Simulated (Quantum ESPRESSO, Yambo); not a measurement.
A series of runs on AgBr (Bromargyrite).

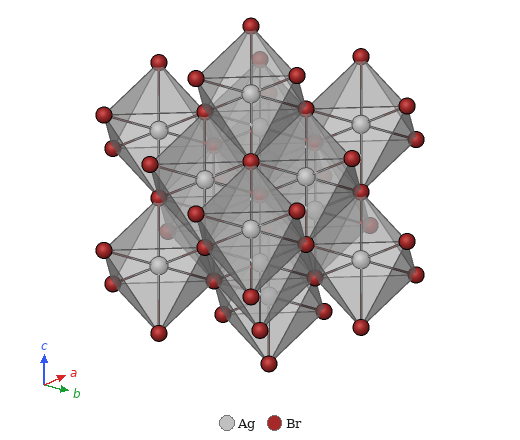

The structure (silver light grey, bromine red). Some periodic images of atoms are drawn too.

```
Ag Br
1.0
     0.00000    2.88725    2.88725
     2.88725    0.00000    2.88725
     2.88725    2.88725    0.00000
Ag Br
1 1
Cartesian
  0.0000 0.0000 0.0000
  2.8873 2.8873 2.8873
```

The cell and positions come from the Crystallography Open Database and are kept as given unless a step says otherwise.

G0W0 on PBE (4×4×4 mesh, Godby-Needs plasmon pole) with the bands raised and the other setting held. Program: Yambo 5.3.0.

| run | 1000 / bands | G0W0 gap (eV) |
| --- | --- | --- |
| 585 bands, screening to 210.9 eV | 1.709 | 2.159 |
| 424 bands, screening to 210.9 eV | 2.358 | 2.140 |
| 161 bands, screening to 210.9 eV | 6.211 | 2.071 |
| 88 bands, screening to 210.9 eV | 11.36 | 2.030 |
| 50 bands, screening to 210.9 eV | 20 | 2.078 |

Fit the values against 1000 / bands by a straight line and predict the withheld run, 281 bands, screening to 210.9 eV (1000 / bands = 3.559). How good is the prediction?

Least squares: the means are x = 8.329 and y = 2.095 eV; Σ(x − x̄)(y − ȳ) = -1.038 and Σ(x − x̄)² = 229.4, so the slope is -0.004527.

G0W0: 2.133 −0.00453 x eV, with an r.m.s. residual of 0.036 eV. It predicts 2.117 eV; the run gave 2.114 eV, a miss of −0.003 eV, 2 % of the range of the series. The miss is well under the scatter of the fit, which is partly luck.

With all rows in place the slope between neighbours lies between -0.02972 and +0.005555, so the series is no line and its intercept is not to be trusted.

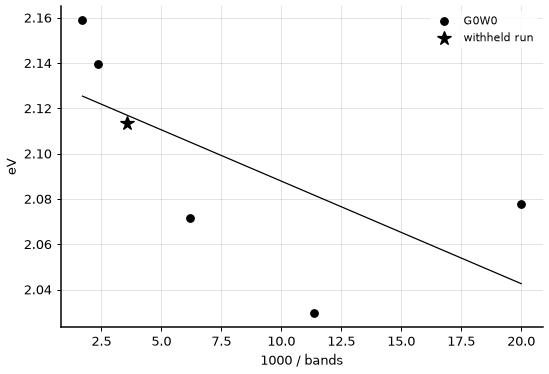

The fit and the withheld run.

Bands and cutoff are coupled, so one setting never gives the basis limit.

Limits: not at the basis limit; d shell near the gap, gap tends to lie low; no spin-orbit coupling; coarse k mesh.

Wall times in the study that this comes from, which may hold more runs than are used here (PBE, AgBr, 2 atoms, cutoff 76 Ry), all on 4 MPI ranks of Arm Neoverse V2, shared host:

| program | run | k-mesh | bands | wall time |
| --- | --- | --- | --- | --- |
| Quantum ESPRESSO's pw.x | SCF | 6×6×6 | – | 5.9 s |
| Quantum ESPRESSO's pw.x | states at fixed density | 4×4×4 | 585 | 1.7 min |

Each time is that of one step. Some steps read the files of earlier runs, which need not all be listed here.

[Paths, hosts, dates, memory and timing lines, banners, echoed tables and standing remarks are left out of the program output.]

[Logs are printed without paths, hosts, clocks, repeated set-up lines and the standing remarks that a program may print on its own settings, such as how far it seeks lower states.]

[Runs of the session that timed out or met a known fault of the program may be left out.]

[Hosts, paths, dates, database ids (printed as entryN), source tags and the programs' standing remarks are cut or masked in the printed files.]

[This study's Quantum ESPRESSO runs used version 7.5.]
